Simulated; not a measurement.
# Phonons of MoSe2 (P6_3/mmc) against volume, part 2 of 3

Aim: how do the optical modes of MoSe2 (P6_3/mmc) move with volume?

DFT LDA, scalar-relativistic, plane waves, PAW; PAW set soft_1.

So far: Set-up; Bringing the structure to rest.

The database entry behind the starting cell has ideal inner coordinates that were not refined, so it need not match the best structure at ambient conditions.

## 3. Tight relaxation

A first tight relaxation and response on 9×9×2 k points, not shown, drew a warning on the mesh, so the tight relaxation is repeated on 12×12×3 points.

input.yaml

```yaml
crystal:
  lattice:
    - [3.2481581261, 0.0, 0.0]
    - [-1.624079063, 2.8129874527, 0.0]
    - [0.0, 0.0, 12.7421834278]
  atoms:
    - { symbol: Se, position: [0.3333333333, 0.6666666667, 0.6199373608] }
    - { symbol: Se, position: [0.6666666667, 0.3333333333, 0.1199373608] }
    - { symbol: Se, position: [0.3333333333, 0.6666666667, 0.8800626392] }
    - { symbol: Se, position: [0.6666666667, 0.3333333333, 0.3800626392] }
    - { symbol: Mo, position: [0.3333333333, 0.6666666667, 0.25] }
    - { symbol: Mo, position: [0.6666666667, 0.3333333333, 0.75] }
kpoints:
  mp_grid: { grid: [12, 12, 3] }
hamiltonian:
  xc: lda
  pseudopotentials: { kind: paw, paw: { folder: soft_1 }, xc_functional: pbe }
scf:
  occupations: { method: fixed }
output:
  forces: true
  stress: true
  eigenvalues: true
relax:
  adjacent_minimum: "off"
  f_tol: 0.001
  max_steps: 60
  cell: { stress_tol: 0.01 }
```

Launch:

```console
dft run input.yaml --threads 8 --pin off --max-ram 16384MiB --backend cpu --events-out ev --progress --plain --runs-dir out
```

Numbers of over 12 decimals in the logs are rounded to 6 here.

What it wrote:

```text
[...]
Crystal: 6 atoms, lattice volume = 116.426 Å³
Basis set: ecut = 420 eV, 2299 PW (Γ)
Bands: 56, of which v1, the nominal top of the filled ones, is band 46 counted from 1 (45 counted from 0)
Symmetry: 24 space group operations
[...]
k-points: 38 of 432
[...]
- [3.248158, -2.8867506105958697e-11, 0.0]
    - [-1.624079, 2.812987, 0.0]
    - [0.0, 0.0, 12.7421834278]
  atoms:
    - { symbol: Se, position: [0.333333, 0.666667, 0.619937] }
    - { symbol: Se, position: [0.666667, 0.333333, 0.119937] }
    - { symbol: Se, position: [0.333333, 0.666667, 0.880063] }
    - { symbol: Se, position: [0.666667, 0.333333, 0.380063] }
    - { symbol: Mo, position: [0.333333, 0.666667, 0.250000] }
    - { symbol: Mo, position: [0.666667, 0.333333, 0.750000] }
[key lines of the parts left out:]
SCF converged after 7 iterations
Free energy (F): -31223.208756 eV
Fermi energy:    12.488500 eV
P = ⅓ Tr σ = -0.0058 GPa (-0.058 kbar)
```

The job ended after 4.7 s (8 threads of Arm Neoverse V1, shared host; peak memory 0.71 GiB; 35 s of CPU time).

Little changed from the start: no atom moved by 0.005 Å and no cell edge by 0.1 %.

Numbers from this step:

```
pressure          : -0.005779 GPa
gap on the k-mesh : 0.7595 eV
```

The largest force component left is 0.62 meV/Å and the pressure is -0.006 GPa, within the tolerances set. The cell now holds 19.40 Å³/atom.

## 4. Zone-centre response at rest

The modes at rest are the reference of the series, and the response to a field gives the dielectric tensor and the Born charges.

Edit input.yaml of step 3 so:

```diff
@@ -20,9 +20,7 @@
 output:
-  forces: true
-  stress: true
   eigenvalues: true
-relax:
-  adjacent_minimum: "off"
-  f_tol: 0.001
-  max_steps: 60
-  cell: { stress_tol: 0.01 }
+phonons:
+  method: dfpt
+  dielectric: true
+  rigid_motions: translations
+  raman: true
```

What it wrote:

```text
[...]
Crystal: 6 atoms, lattice volume = 116.426 Å³
Basis set: ecut = 420 eV, 2299 PW (Γ), exchange–correlation on 48×48×180 points (8 copies of the dense FFT grid, shifted against one another)
Bands: 56, of which v1, the nominal top of the filled ones, is band 46 counted from 1 (45 counted from 0)
Symmetry: 24 space group operations
k-points: 121 of 432 (irreducible under 2 space group operations, time reversal used)
[...]
SCF iter   1: F=—  HF=-31224.857031 eV  |F-HF|=—  |Δ(HF+E_count)|=         —  Δρ=4.40e-2  dr2=5.89e0  ethr=3.10e-3  ⟨swp⟩=4.8  Hψ=20777  notcnv=0  defer=746
[...]
SCF iter  12: F=-31223.208759 eV  HF=-31223.208759 eV  |F-HF|=5.82e-11  |Δ(HF+E_count)|=  4.00e-11  Δρ=1.27e-7  dr2=4.10e-11  ethr=1.00e-12  ⟨swp⟩=13.3  Hψ=37944  notcnv=0
SCF 1 converged in 12 iterations: F = -31223.208759 eV  dr2 = 4.10e-11
[...]
NSCF: frozen V_eff on 4 k-points
DFPT response loops at Γ: preconditioner auto → Resta (q_TF=auto, 2.623 Å⁻¹)  ε∞=8.9 (no band partly filled); β = 1.00, the filter's whole step (`scf.mixing.beta` (0.50) is not read by the response loops at its default; to damp them type it under 1.00, their step now; it binds the ground state too); Broyden in place of MSR1
── the response to a field inside a basis, on 12×12×6 k-points: an SCF that follows is theirs, and a resumed run solves both again ──
Bands: 47, of which v1, the nominal top of the filled ones, is band 46 counted from 1 (45 counted from 0)
k-points: 126
[...]
Eigensolver: Dense (126 Hₖ)
SCF iter   1: F=—  HF=-31223.002625 eV  |F-HF|=—  |Δ(HF+E_count)|=         —  Δρ=5.23e-4  dr2=1.11e-4  ethr=1.00e-1
[...]
SCF iter   8: F=-31223.002645 eV  HF=-31223.002645 eV  |F-HF|=7.28e-12  |Δ(HF+E_count)|=  7.28e-12  Δρ=1.33e-7  dr2=2.13e-11  ethr=1.00e-12
SCF 1 converged in 8 iterations: F = -31223.002645 eV  dr2 = 2.13e-11
[...]
SCF converged after 12 iterations
Free energy (F): -31223.208759 eV
[...]
Internal energy: -31223.208759 eV  (E = F + TS)
E sigma→0 (E₀):  -31223.208759 eV
Fermi energy:    12.488501 eV
[...]
--- Band table (eV; the first three rows and the last of 121) ---
  k-point 0: bands = [... 42 lower, 10.9664, 11.2261, 11.7418, 12.4885, 15.0448, 15.0448, 15.1234, 15.1234, ... 6 higher]
  k-point 1: bands = [... 42 lower, 10.9528, 10.9528, 12.1385, 12.4120, 15.0522, 15.0522, 15.0827, 15.0827, ... 6 higher]
  k-point 2: bands = [... 42 lower, 10.9619, 11.2570, 11.9164, 12.3173, 14.8185, 14.8357, 14.9083, 15.0169, ... 6 higher]
  k-point 120: bands = [... 42 lower, 10.2309, 10.4696, 11.5709, 11.6595, 13.7552, 14.0818, 14.4575, 14.5721, ... 6 higher]
--- Phonons (Γ-DFPT): 4 representative perturbations + reference, on 121 of 432 k-points (Σ response iterations 14) ---
  k mesh reduced under 2 symmetry operations, with k and −k counted as one. Each operation leaves every solved perturbation unchanged. A smaller set is not considered because the run solves the response to a homogeneous field
  ASR residual: 2.552e-4 → 0.000e0 eV/Å²; symmetrization residual: 3.867e-5 eV/Å²
  ASR residual per site (eV/Å²): 1.15e-5 1.15e-5 1.15e-5 1.15e-5 2.55e-4 2.55e-4
  Γ frequencies (cm⁻¹): 0.00 0.00 0.00 28.61 28.61 44.65 169.47 169.47 171.23 171.23 243.32 246.39 289.26 289.26 289.50 289.50 353.16 356.67
  ε∞ (high-frequency dielectric tensor):
       16.750763    -0.000000     0.000000
        0.000000    16.750763     0.000000
        0.000000     0.000000     8.800084
  ε⁰ (static dielectric tensor: ions relaxed, cell fixed):
       17.344074    -0.000000    -0.000000
        0.000000    17.344074    -0.000000
       -0.000000    -0.000000     8.953046
  ε⁰ − ε∞ (ionic part):
        0.593311    -0.000000    -0.000000
       -0.000000     0.593311    -0.000000
       -0.000000    -0.000000     0.152962
  softest optical mode at Γ: 28.61 cm⁻¹; the repairs (sum rule, projections) moved no ω² at Γ by more than (1.77 cm⁻¹)²
  Born effective charges Z* (e; rows j = field, columns β = displacement):
    site 0:
         0.93691    0.00000   -0.00000
        -0.00000    0.93691   -0.00000
        -0.00000   -0.00000    0.58033
    site 1:
         0.93691    0.00000    0.00000
        -0.00000    0.93691    0.00000
         0.00000    0.00000    0.58033
    site 2:
         0.93691    0.00000    0.00000
        -0.00000    0.93691    0.00000
         0.00000    0.00000    0.58033
    site 3:
         0.93691    0.00000   -0.00000
        -0.00000    0.93691   -0.00000
        -0.00000   -0.00000    0.58033
    site 4:
        -1.87383   -0.00000   -0.00000
         0.00000   -1.87383   -0.00000
        -0.00000    0.00000   -1.16067
    site 5:
        -1.87383   -0.00000   -0.00000
         0.00000   -1.87383   -0.00000
        -0.00000    0.00000   -1.16067
  Z* charge neutrality: 1.988e-2 e pre-enforcement
  solved inside a basis spanned on kpoints, on 12×12×6 k-points transformed towards the longest dipole: ε∞ is read to err by 9.8e-2, Z* by 2.4e-2 e (field_mesh: kpoints solves on kpoints); Z* is corrected for what the basis lacks
  Raman tensors (in the event stream and the table raman_tensors.tsv): an entry may err by 2.6e0 Å², one of the second-order susceptibility by 4.7e-18 pm/V (basis, points and sum rule); their sum over the sites missed zero by 1.421e-14 Å² ahead of its enforcement
  optical modes at Γ without the LO–TO term, one row a degenerate level:
      ω (cm⁻¹)  modes    IR ((D/Å)²/amu)  static Raman (Å⁴/amu)  depolarisation
         28.61      2             0.0000                 7.3799           0.750
         44.65      1             0.0000                 0.0000               —
        169.47      2             0.0000                 0.0000               —
        171.23      2             0.0000                 3.1846           0.750
        243.32      1             0.0000                 0.0000               —
        246.39      1             0.0000              2263.1669           0.054
        289.26      2             0.0000               252.1784           0.750
        289.50      2             5.4286                 0.0000               —
        353.16      1             1.0414                 0.0000               —
        356.67      1             0.0000                 0.0000               —
  optical modes at Γ + LO–TO along q̂ = [1.0000, 0.0000, 0.0000]:
      ω (cm⁻¹)  modes    IR ((D/Å)²/amu)  static Raman (Å⁴/amu)  depolarisation
         28.61      2             0.0000                 7.3799           0.750
         44.65      1             0.0000                 0.0000               —
        169.47      2             0.0000                 0.0000               —
        171.23      2             0.0000                 3.1846           0.750
        243.32      1             0.0000                 0.0000               —
        246.39      1             0.0000              2263.1669           0.054
        289.26      2             0.0000               252.1784           0.750
        289.50      1             2.7143                 0.0000               —
        294.58      1             2.7143                 0.0000               —
        353.16      1             1.0414                 0.0000               —
        356.67      1             0.0000                 0.0000               —
  optical modes at Γ + LO–TO along q̂ = [0.0000, 1.0000, 0.0000]:
      ω (cm⁻¹)  modes    IR ((D/Å)²/amu)  static Raman (Å⁴/amu)  depolarisation
         28.61      2             0.0000                 7.3799           0.750
         44.65      1             0.0000                 0.0000               —
        169.47      2             0.0000                 0.0000               —
        171.23      2             0.0000                 3.1846           0.750
        243.32      1             0.0000                 0.0000               —
        246.39      1             0.0000              2263.1669           0.054
        289.26      2             0.0000               252.1784           0.750
        289.50      1             2.7143                 0.0000               —
        294.58      1             2.7143                 0.0000               —
        353.16      1             1.0414                 0.0000               —
        356.67      1             0.0000                 0.0000               —
  optical modes at Γ + LO–TO along q̂ = [0.0000, 0.0000, 1.0000]:
      ω (cm⁻¹)  modes    IR ((D/Å)²/amu)  static Raman (Å⁴/amu)  depolarisation
         28.61      2             0.0000                 7.3799           0.750
         44.65      1             0.0000                 0.0000               —
        169.47      2             0.0000                 0.0000               —
        171.23      2             0.0000                 3.1846           0.750
        243.32      1             0.0000                 0.0000               —
        246.39      1             0.0000              2263.1669           0.054
        289.26      2             0.0000               252.1784           0.750
        289.50      2             5.4286                 0.0000               —
        356.22      1             1.0414                 0.0000               —
        356.67      1             0.0000                 0.0000               —
```

The job ended after 19 min (8 threads; peak memory 4.2 GiB).

The column dr2 measures how far the density is from self-consistency, as an energy; F and HF (Harris–Foulkes) agree once it is small.

This step gave:

```yaml
sum_rule_residual_before_enforcement: 2.55e-4 eV/Å²
miss_of_the_charge_sum_rule: 0.01988 e
estimated_error_of_the_dielectric_tensor: 0.09782
estimated_error_of_the_born_charges: 0.02354 e
point_group: 6/mmm
highest_optical_mode_at_the_zone_centre_no_lo_to_term: 356.7 cm⁻¹
lowest_optical_zone_centre_mode: 28.61 cm⁻¹
mean_high_frequency_dielectric_constant: 14.10
largest_born_charge_third_of_the_trace: -1.636 e
mean_static_dielectric_constant: 14.55
top_of_the_zone_centre_spectrum_with_the_field: 356.7 cm⁻¹
```

Without the LO-TO term. Patterns of degenerate modes are one choice out of their space. Modes at Γ, with each element's share of the kinetic energy:

```csv
mode,frequency (cm⁻¹),symmetry,Se %,Mo %
1,0.0,acoustic,62,38
2,0.0,acoustic,62,38
3,0.0,acoustic,62,38
4,28.6,E2g,62,38
5,28.6,E2g,62,38
6,44.6,B1g,62,38
7,169.5,E2u,100,0
8,169.5,E2u,100,0
9,171.2,E1g,100,0
10,171.2,E1g,100,0
11,243.3,B2u,100,0
12,246.4,A1g,100,0
13,289.3,E2g,38,62
14,289.3,E2g,38,62
15,289.5,E1u,38,62
16,289.5,E1u,38,62
17,353.2,A2u,38,62
18,356.7,B1g,38,62
```

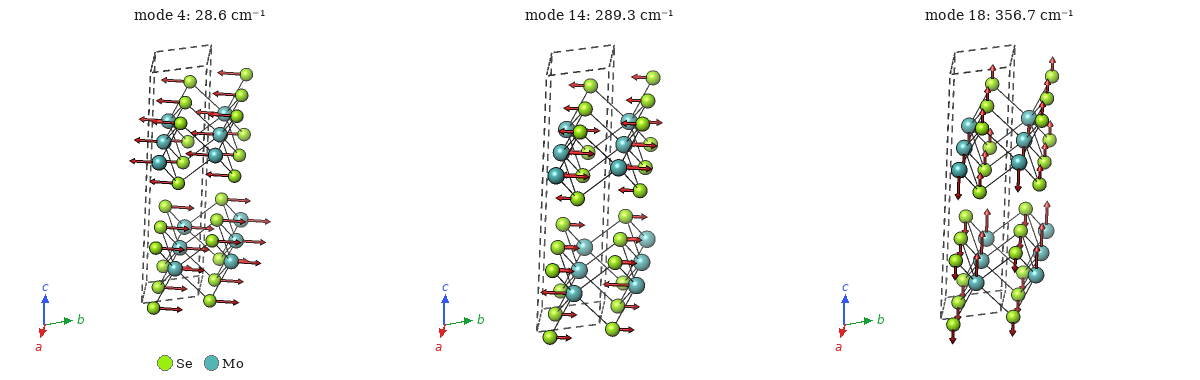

Displacement patterns of modes 4, 14 and 18 at Γ; arrows are exaggerated. 3×2×1 cells are drawn.

Optical modes at the zone centre, without and with the macroscopic field of the longitudinal modes; each column is sorted by frequency, so a row need not hold one and the same mode. Modes with and without the field, by row:

```csv
rank among optical modes,no field (cm⁻¹),"q along (1, 0, 0) (cm⁻¹)","q along (0, 0, 1) (cm⁻¹)"
1,28.6,28.6,28.6
2,28.6,28.6,28.6
3,44.6,44.6,44.6
4,169.5,169.5,169.5
5,169.5,169.5,169.5
6,171.2,171.2,171.2
7,171.2,171.2,171.2
8,243.3,243.3,243.3
9,246.4,246.4,246.4
10,289.3,289.3,289.3
11,289.3,289.3,289.3
12,289.5,289.5,289.5
13,289.5,294.6,289.5
14,353.2,353.2,356.2
15,356.7,356.7,356.7
```

Born charge (rows field, columns displacement) (e), principal values of the symmetric part by kind of site:

```csv
atom,atoms with these values,low,middle,high,mean
Se1,4,0.58,0.94,0.94,0.82
Mo5,2,-1.87,-1.87,-1.16,-1.64
```

In full for Mo5:

```
-1.87  0.00  0.00
 0.00 -1.87  0.00
 0.00  0.00 -1.16
```

High-frequency dielectric tensor:

```
16.75  0.00  0.00
 0.00 16.75  0.00
 0.00  0.00  8.80
```

Static dielectric tensor (ions relaxed, fixed cell):

```
17.34  0.00  0.00
 0.00 17.34  0.00
 0.00  0.00  8.95
```

Transverse modes. Infrared lines, with heights relative to the strongest:

```csv
position (cm⁻¹),relative intensity
29,0.0
45,0.0
170,0.0
171,0.0
243,0.0
246,0.0
289,0.0
290,100
353,19
357,0.0
```

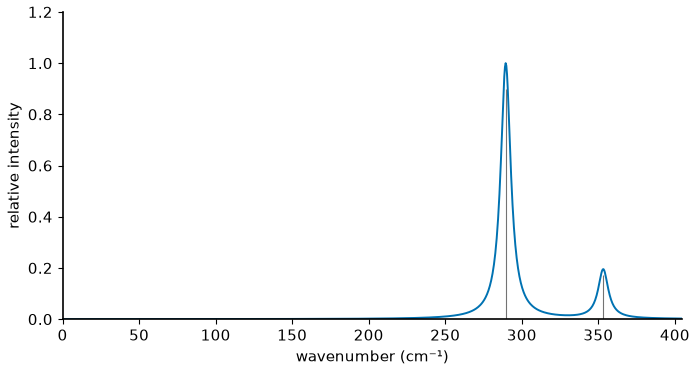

The infrared spectrum, broadened with Lorentzians of width 8 cm⁻¹; bars mark the lines.

Activity x (w_L - w)^4 (n + 1)/w, 532 nm, 300 K; the tensors are static ones, while 532 nm light lies above the computed direct gap, where resonance would change the heights; modes without the macroscopic field alone. Lines of the Raman spectrum (strongest = 100):

```csv
position (cm⁻¹),relative intensity
29,16
45,0.0
170,0.0
171,0.2
243,0.0
246,100
289,8.7
290,0.0
353,0.0
357,0.0
```

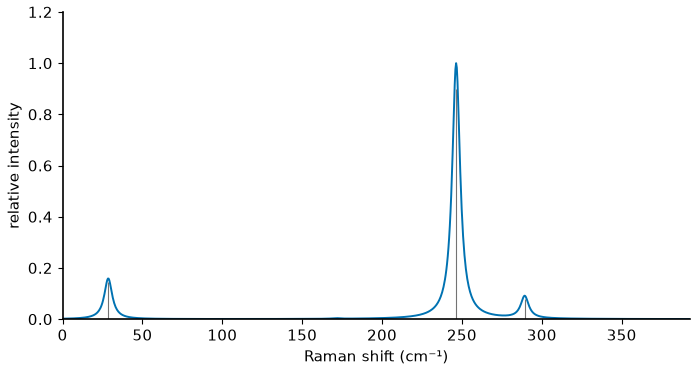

The Raman spectrum, broadened with Lorentzians of width 6 cm⁻¹; bars mark the lines.

Before it was imposed, the acoustic sum rule was missed by 2.6e-4 eV/Å² and the charge sum rule by 0.020 e. Small misses are needed for a sound result but don't prove that mesh and cutoff are converged. The lowest optical mode is real, 28.6 cm⁻¹.

## 5. A member of the series: 1.06 times the volume at rest

The cell is set to 1.06 times the volume at rest, and shape and atoms relax at that volume.

input.yaml

```yaml
crystal:
  lattice:
    - [3.2820170485, 0.0, 0.0]
    - [-1.6410085243, 2.8423101397, 0.0]
    - [0.0, 0.0, 13.2294679689]
  atoms:
    - { symbol: Se, position: [0.3333333333, 0.6666666667, 0.6240936256] }
    - { symbol: Se, position: [0.6666666667, 0.3333333333, 0.1240936256] }
    - { symbol: Se, position: [0.3333333333, 0.6666666667, 0.8759063744] }
    - { symbol: Se, position: [0.6666666667, 0.3333333333, 0.3759063744] }
    - { symbol: Mo, position: [0.3333333333, 0.6666666667, 0.25] }
    - { symbol: Mo, position: [0.6666666667, 0.3333333333, 0.75] }
kpoints:
  mp_grid: { grid: [12, 12, 3] }
hamiltonian:
  xc: lda
  pseudopotentials: { kind: paw, paw: { folder: soft_1 }, xc_functional: pbe }
scf:
  occupations: { method: gaussian, width: 0.02 }
output:
  forces: true
  stress: true
  eigenvalues: true
relax:
  adjacent_minimum: "off"
  f_tol: 0.001
  max_steps: 60
  cell: { stress_tol: 0.01, fix: [volume] }
```

What it wrote:

```text
[...]
Crystal: 6 atoms, lattice volume = 123.411 Å³
Basis set: ecut = 420 eV, 2457 PW (Γ)
Bands: 56, of which v1, the nominal top of the filled ones, is band 46 counted from 1 (45 counted from 0)
Symmetry: 24 space group operations
[...]
k-points: 38 of 432
[...]
cell:  # Å, volume = 123.4112 Å³
    - [3.264505, 2.8713457284570958e-11, 0]
    - [-1.632252, 2.827144, 0]
    - [0, 0, 13.371787]
  atoms:
    - { symbol: Se, position: [0.333333, 0.666667, 0.626279] }
    - { symbol: Se, position: [0.666667, 0.333333, 0.126279] }
    - { symbol: Se, position: [0.333333, 0.666667, 0.873721] }
    - { symbol: Se, position: [0.666667, 0.333333, 0.373721] }
    - { symbol: Mo, position: [0.333333, 0.666667, 0.25] }
    - { symbol: Mo, position: [0.666667, 0.333333, 0.750000] }
[key lines of the parts left out:]
SCF converged after 7 iterations
Free energy (F): -31223.169034 eV
Fermi energy:    11.820176 eV
P = ⅓ Tr σ = -1.4904 GPa (-14.904 kbar)
```

Run time: 12 s. Hardware: 8 threads; peak memory 0.74 GiB.

The steps of the relaxation:

```csv
step,energy less that of the first step (eV),largest force component (eV/Å),pressure (GPa),volume (Å³)
1,0.0000,0.2945,-3.62,123.41
2,-0.0062,0.2858,0.02,123.41
3,-0.0152,0.0327,-1.48,123.41
4,-0.0156,0.0007,-1.54,123.41
5,-0.0156,0.0002,-1.49,123.41
6*,-0.0156,0.0002,-1.49,123.41
```

Relaxation steps marked * repeat the geometry before them on a plane-wave basis chosen anew for their cell, so energy and pressure can jump there.

The run keeps the 24 symmetry operations that it works with, so distortions that break them were not tested.

```csv
"conventional cell, symmetrised",before,after,change
a (Å),3.282,3.265,-0.5 %
b (Å),3.282,3.265,-0.5 %
c (Å),13.229,13.372,+1.1 %
volume (Å³/atom),20.57,20.57,-0.0 %
```

The atoms that moved most (Å, as changes of fractional coordinates times the final cell):

```csv
atom,dx,dy,dz,length
Se3,0.000,0.000,-0.029,0.029
Se1,0.000,0.000,0.029,0.029
Se4,0.000,0.000,-0.029,0.029
Se2,0.000,0.000,0.029,0.029
```

The relaxed structure:

```xyz
6
Lattice="3.2645 0.0000 0.0000 -1.6323 2.8271 0.0000 0.0000 0.0000 13.3718" Properties=species:S:1:pos:R:3 pbc="T T T"
Se    0.0000    1.8848    8.3745
Se    1.6323    0.9424    1.6886
Se    0.0000    1.8848   11.6832
Se    1.6323    0.9424    4.9973
Mo    0.0000    1.8848    3.3429
Mo    1.6323    0.9424   10.0288
```

Numbers from this step:

| Property | Result |
| --- | --- |
| pressure | -1.490 GPa |
| gap on the k-mesh | 0.9998 eV |
| volume per atom | 20.57 Å³ |

The largest force component left is 0.18 meV/Å, at a pressure of -1.49 GPa.

(Continued in part 3 of 3.)

[Logs are printed without paths, hosts, clocks, repeated set-up lines and the standing remarks that a program may print on its own settings, such as how far it seeks lower states.]

[Hosts, paths, dates, database ids (printed as entryN), source tags and the programs' standing remarks are cut or masked in the printed files.]
